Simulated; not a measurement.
# C2H9AlOSi: single points with varied inputs, part 2 of 2

Gaussian basis; the settings change from run to run. Earlier steps stand in the parts before.

## Step 7: wPBEh/cc-pVTZ

Options: coordinates scaled by 1.05.

File in.yaml:

```yaml
crystal:
  periodic: [false, false, false]
  atoms:
    - {symbol: C, position_ang: [0.377373, 0.456440, 1.898709]}
    - {symbol: C, position_ang: [0.204003, -1.103878, 1.566859]}
    - {symbol: Al, position_ang: [-0.203324, -1.573353, -0.385011]}
    - {symbol: O, position_ang: [-0.321319, -0.272520, -1.585128]}
    - {symbol: Si, position_ang: [-0.348235, 1.201801, -2.435446]}
    - {symbol: H, position_ang: [0.605757, 0.639062, 3.009620]}
    - {symbol: H, position_ang: [-0.570031, 1.052107, 1.644082]}
    - {symbol: H, position_ang: [1.231782, 0.926633, 1.293741]}
    - {symbol: H, position_ang: [-0.630808, -1.563461, 2.216797]}
    - {symbol: H, position_ang: [1.150798, -1.687498, 1.873069]}
    - {symbol: H, position_ang: [-0.437481, -3.122953, -0.939701]}
    - {symbol: H, position_ang: [0.095557, 2.385335, -1.514263]}
    - {symbol: H, position_ang: [-1.791276, 1.494967, -2.956813]}
    - {symbol: H, position_ang: [0.623763, 1.136658, -3.656382]}
basis:
  gaussian: {orbitals: cc-pVTZ}
hamiltonian: {xc: {name: wPBEh}}
```

Started as:

```sh
> dft run in.yaml --threads 4 --pin off --events-out ev --progress --plain --max-ram 10444MiB
```

Output (excerpt; [...] marks lines left out):

```text
Functional definition: wPBEh
  name "wPBEh"
  cite "Heyd, Scuseria & Ernzerhof, J. Chem. Phys. 118, 8207 (2003) doi:10.1063/1.1564060"
  cite "Krukau, Vydrov, Izmaylov & Scuseria, J. Chem. Phys. 125, 224106 (2006) doi:10.1063/1.2404663"
  cite "Heyd & Scuseria, J. Chem. Phys. 120, 7274 (2004) doi:10.1063/1.1668634"
  cite "Ernzerhof & Perdew, J. Chem. Phys. 109, 3313 (1998) doi:10.1063/1.476928"
  cite "Perdew, Burke & Ernzerhof, Phys. Rev. Lett. 77, 3865 (1996) doi:10.1103/PhysRevLett.77.3865"
  parent pbe
[...]
1622 factors; their error is unknown
147 factors; integrals over basis functions are off by at most 8.9e-7 eV
[...]
mean field -18735.97709412 eV, -688.5344585076 hartree, gradient 3.4e-5 eV, S^2 0.000000; 0 other end points of the search recorded, 0 dependent functions left out
reference -18735.97715050 eV, -688.5344605796 hartree; 28, 28 occupied and 256, 256 virtual orbitals, 1622 factors
Total energy: -18735.97715050 eV, -688.5344605796 hartree
```

Wall time 3.4 s (4 threads of AMD EPYC 7B13, shared host); peak memory 0.67 GiB.

## Step 8: PBEsol/def2-SVPD

File in.yaml:

```yaml
crystal:
  periodic: [false, false, false]
  atoms:
    - {symbol: C, position_ang: [0.359403, 0.434704, 1.808294]}
    - {symbol: C, position_ang: [0.194289, -1.051312, 1.492247]}
    - {symbol: Al, position_ang: [-0.193641, -1.498432, -0.366677]}
    - {symbol: O, position_ang: [-0.306018, -0.259543, -1.509646]}
    - {symbol: Si, position_ang: [-0.331652, 1.144573, -2.319472]}
    - {symbol: H, position_ang: [0.576912, 0.608631, 2.866305]}
    - {symbol: H, position_ang: [-0.542887, 1.002007, 1.565793]}
    - {symbol: H, position_ang: [1.173126, 0.882507, 1.232134]}
    - {symbol: H, position_ang: [-0.600769, -1.489011, 2.111235]}
    - {symbol: H, position_ang: [1.095998, -1.607141, 1.783876]}
    - {symbol: H, position_ang: [-0.416648, -2.974241, -0.894953]}
    - {symbol: H, position_ang: [0.091007, 2.271747, -1.442156]}
    - {symbol: H, position_ang: [-1.705977, 1.423778, -2.816012]}
    - {symbol: H, position_ang: [0.594060, 1.082532, -3.482269]}
basis:
  gaussian: {orbitals: def2-SVPD}
hamiltonian: {xc: {name: PBEsol}}
output: {forces: true}
```

Same command.

Output (excerpt; [...] marks lines left out):

```text
Functional definition: PBEsol
  name "PBEsol"
  cite "Perdew et al., Phys. Rev. Lett. 100, 136406 (2008) doi:10.1103/PhysRevLett.100.136406"
  cite "Perdew, Burke & Ernzerhof, Phys. Rev. Lett. 77, 3865 (1996) doi:10.1103/PhysRevLett.77.3865"
  parent pbesol
[...]
1556 factors; their error is unknown
[...]
mean field -18678.94972288 eV, -686.4387412689 hartree, gradient 3.1e-5 eV, S^2 0.000000; 0 other end points of the search recorded, 0 dependent functions left out
[...]
reference -18678.94978702 eV, -686.4387436259 hartree; 28, 28 occupied and 155, 155 virtual orbitals, 1556 factors
Total energy: -18678.94978702 eV, -686.4387436259 hartree
Atom 0 at     0.359403     0.434704     1.808294 Å, force    -0.055111    -0.477814    -0.107466 eV/Å
Atom 1 at     0.194289    -1.051312     1.492247 Å, force    -0.031203     0.447728    -0.329573 eV/Å
[...]
Atom 4 at    -0.331652     1.144573    -2.319472 Å, force    -0.014494     0.895672    -0.521697 eV/Å
Atom 5 at     0.576912     0.608631     2.866305 Å, force     0.112416     0.094927     0.544084 eV/Å
Atom 6 at    -0.542887     1.002007     1.565793 Å, force    -0.459479     0.305674    -0.119517 eV/Å
Atom 7 at     1.173126     0.882507     1.232134 Å, force     0.418485     0.244613    -0.291311 eV/Å
Atom 8 at    -0.600769    -1.489011     2.111235 Å, force    -0.394254    -0.251009     0.300425 eV/Å
Atom 9 at     1.095998    -1.607141     1.783876 Å, force     0.440022    -0.308972     0.140241 eV/Å
Atom 10 at    -0.416648    -2.974241    -0.894953 Å, force    -0.031213    -0.184967    -0.086865 eV/Å
Atom 11 at     0.091007     2.271747    -1.442156 Å, force     0.100144     0.275061     0.209476 eV/Å
Atom 12 at    -1.705977     1.423778    -2.816012 Å, force    -0.328083     0.059427    -0.118707 eV/Å
Atom 13 at     0.594060     1.082532    -3.482269 Å, force     0.219255    -0.022385    -0.279741 eV/Å
Dipole moment:     0.042616    -0.034357     0.240814 e Å
```

It took 2 s on 4 threads of AMD EPYC 7B13, shared host; peak memory 0.52 GiB.

Largest force 1.037 eV/Å, dipole 1.19 D.

## Step 9: RPA/cc-pVTZ-DK

Set apart from the defaults: charge +1, multiplicity 2, restricted open-shell orbitals, coordinates scaled by 0.96, relativity set to scalar.

File in.yaml:

```yaml
crystal:
  periodic: [false, false, false]
  atoms:
    - {symbol: C, position_ang: [0.345027, 0.417316, 1.735963]}
    - {symbol: C, position_ang: [0.186517, -1.009260, 1.432557]}
    - {symbol: Al, position_ang: [-0.185896, -1.438495, -0.352010]}
    - {symbol: O, position_ang: [-0.293777, -0.249161, -1.449260]}
    - {symbol: Si, position_ang: [-0.318386, 1.098790, -2.226693]}
    - {symbol: H, position_ang: [0.553835, 0.584286, 2.751653]}
    - {symbol: H, position_ang: [-0.521171, 0.961927, 1.503161]}
    - {symbol: H, position_ang: [1.126201, 0.847207, 1.182849]}
    - {symbol: H, position_ang: [-0.576738, -1.429450, 2.026786]}
    - {symbol: H, position_ang: [1.052158, -1.542856, 1.712521]}
    - {symbol: H, position_ang: [-0.399982, -2.855272, -0.859155]}
    - {symbol: H, position_ang: [0.087367, 2.180878, -1.384469]}
    - {symbol: H, position_ang: [-1.637738, 1.366827, -2.703372]}
    - {symbol: H, position_ang: [0.570297, 1.039230, -3.342978]}
basis:
  gaussian: {orbitals: cc-pVTZ-DK}
total_charge: 1
magnetization: {spin_polarized: false, initial_magnetization: 1}
hamiltonian: {xc: {name: PBE}, pseudopotentials: {relativity: scalar}}
correlation: {method: rpa}
```

Launched as before.

Output (excerpt; [...] marks lines left out):

```text
Functional definition: PBE
  name "PBE"
  cite "Perdew, Burke & Ernzerhof, Phys. Rev. Lett. 77, 3865 (1996) doi:10.1103/PhysRevLett.77.3865"
  parent pbe
[...]
1603 factors; integrals over basis functions are off by at most 1.5e-3 eV
[...]
mean field -18754.37298369 eV, -689.2104949799 hartree, gradient 3.6e-6 eV, S^2 0.750000; 5 other end points of the search recorded, 0 dependent functions left out
13 core orbitals not correlated: weight in the atoms' cores, before any rotation towards them, 1.000 or more for the frozen orbitals, at most 0.000 for the correlated occupied ones
reference -18709.04612268 eV, -687.5447635616 hartree; 15, 14 occupied and 256, 257 virtual orbitals, 1603 factors
Total energy: -18746.41960977 eV, -688.9182138793 hartree
Relativity: scalar
```

It took 26 s on 4 threads of AMD EPYC 7B13, shared host; peak memory 1.2 GiB.

## Step 10: MP2/cc-pVTZ

Set apart from the defaults: multiplicity 3, relativity set to scalar, correlated electrons set to all.

File in.yaml:

```yaml
crystal:
  periodic: [false, false, false]
  atoms:
    - {symbol: C, position_ang: [0.359403, 0.434704, 1.808294]}
    - {symbol: C, position_ang: [0.194289, -1.051312, 1.492247]}
    - {symbol: Al, position_ang: [-0.193641, -1.498432, -0.366677]}
    - {symbol: O, position_ang: [-0.306018, -0.259543, -1.509646]}
    - {symbol: Si, position_ang: [-0.331652, 1.144573, -2.319472]}
    - {symbol: H, position_ang: [0.576912, 0.608631, 2.866305]}
    - {symbol: H, position_ang: [-0.542887, 1.002007, 1.565793]}
    - {symbol: H, position_ang: [1.173126, 0.882507, 1.232134]}
    - {symbol: H, position_ang: [-0.600769, -1.489011, 2.111235]}
    - {symbol: H, position_ang: [1.095998, -1.607141, 1.783876]}
    - {symbol: H, position_ang: [-0.416648, -2.974241, -0.894953]}
    - {symbol: H, position_ang: [0.091007, 2.271747, -1.442156]}
    - {symbol: H, position_ang: [-1.705977, 1.423778, -2.816012]}
    - {symbol: H, position_ang: [0.594060, 1.082532, -3.482269]}
basis:
  gaussian: {orbitals: cc-pVTZ}
magnetization: {spin_polarized: true, initial_magnetization: 2}
hamiltonian: {xc: {name: HF}, pseudopotentials: {relativity: scalar}}
correlation: {method: mp2, electrons: all}
output: {forces: true}
```

Launched as before.

Output (excerpt; [...] marks lines left out):

```text
Functional definition: HF
  name "HF"
  cite "Fock, Z. Phys. 61, 126 (1930) doi:10.1007/BF01340294"
  parent pbe
[...]
1617 factors; integrals over basis functions are off by at most 1.4e-3 eV
[...]
mean field -18712.98332751 eV, -687.6894531702 hartree, gradient 3.5e-6 eV, S^2 2.013081; 6 other end points of the search recorded, 0 dependent functions left out
reference -18712.98332751 eV, -687.6894531702 hartree; 29, 27 occupied and 255, 257 virtual orbitals, 1617 factors
second order -25.82808619 eV of doubles, -0.00000000 eV of singles
[...]
Total energy: -18738.81141370 eV, -688.6386178310 hartree
Relativity: scalar
Atom 0 at     0.359403     0.434704     1.808294 Å, force    -0.330931     0.054424    -1.706852 eV/Å
Atom 1 at     0.194289    -1.051312     1.492247 Å, force     1.176969     0.956242     5.745276 eV/Å
[...]
Atom 4 at    -0.331652     1.144573    -2.319472 Å, force    -0.040680     0.098457    -0.208948 eV/Å
Atom 5 at     0.576912     0.608631     2.866305 Å, force    -0.041978    -0.581407    -0.017748 eV/Å
Atom 6 at    -0.542887     1.002007     1.565793 Å, force     0.143397    -0.210841     0.123923 eV/Å
Atom 7 at     1.173126     0.882507     1.232134 Å, force    -0.114061    -0.190811     0.175066 eV/Å
Atom 8 at    -0.600769    -1.489011     2.111235 Å, force    -0.261124     0.125118    -0.886819 eV/Å
Atom 9 at     1.095998    -1.607141     1.783876 Å, force    -0.076626     0.118300    -0.918272 eV/Å
Atom 10 at    -0.416648    -2.974241    -0.894953 Å, force     0.109731    -0.016206     0.648761 eV/Å
Atom 11 at     0.091007     2.271747    -1.442156 Å, force    -0.053018    -0.129827    -0.093675 eV/Å
Atom 12 at    -1.705977     1.423778    -2.816012 Å, force     0.216163     0.003046     0.079235 eV/Å
Atom 13 at     0.594060     1.082532    -3.482269 Å, force    -0.140053     0.043671     0.183263 eV/Å
Dipole moment:     0.217984     0.268775     1.047026 e Å
```

Run time: 54 s. Hardware: 4 threads of AMD EPYC 7B13, shared host; peak memory 1.3 GiB.

Largest force 5.942 eV/Å, dipole 5.30 D, ⟨S²⟩ 2.013.

## Step 11: All runs side by side

```
            level  charge  multiplicity  geometry  functions  energy (eV)   time
       B97/6-31G*       0             1    shaken        101   -18739.973  2.4 s
B2PLYP/def2-mTZVP       0             1    shaken        133   -18730.896  2.3 s
   PBE0/def2-SVPD       0             1   relaxed        183   -18725.823  2.2 s
  MP2/aug-cc-pVDZ       1             2   relaxed        204   -18696.990    6 s
   BLYP/def2-SVPD       0             1   relaxed        183   -18735.122  1.1 s
    wPBEh/cc-pVTZ       0             1    scaled        284   -18735.977  3.4 s
 PBEsol/def2-SVPD       0             1   relaxed        183   -18678.950    2 s
   RPA/cc-pVTZ-DK       1             2    scaled        284   -18746.420   26 s
      MP2/cc-pVTZ       0             3   relaxed        284   -18738.811   54 s
```

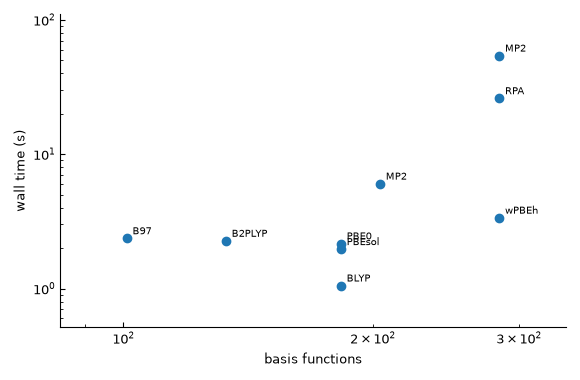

Wall time against the number of basis functions (shared host).

## Step 12: Results

What follows sums up all 2 parts.

| quantity | value |
| --- | --- |
| runs | 9 |
| quickest | BLYP/def2-SVPD, 1.1 s |
| slowest | MP2/cc-pVTZ, 54 s |
| spread of total energies, same state and geometry | 56.2 eV |
| dipole, same state and geometry | 1.16 to 1.19 D |

In words: MP2/cc-pVTZ took 51 times as long as BLYP/def2-SVPD. The jobs differ in tasks and options as well as level. The totals spread over 56 eV; they can't be compared across methods or bases. At the PBE0-D4/def2-TZVP geometry and in the same state, runs without warnings or point charges leave forces up to 1.04 eV/Å (PBEsol/def2-SVPD).
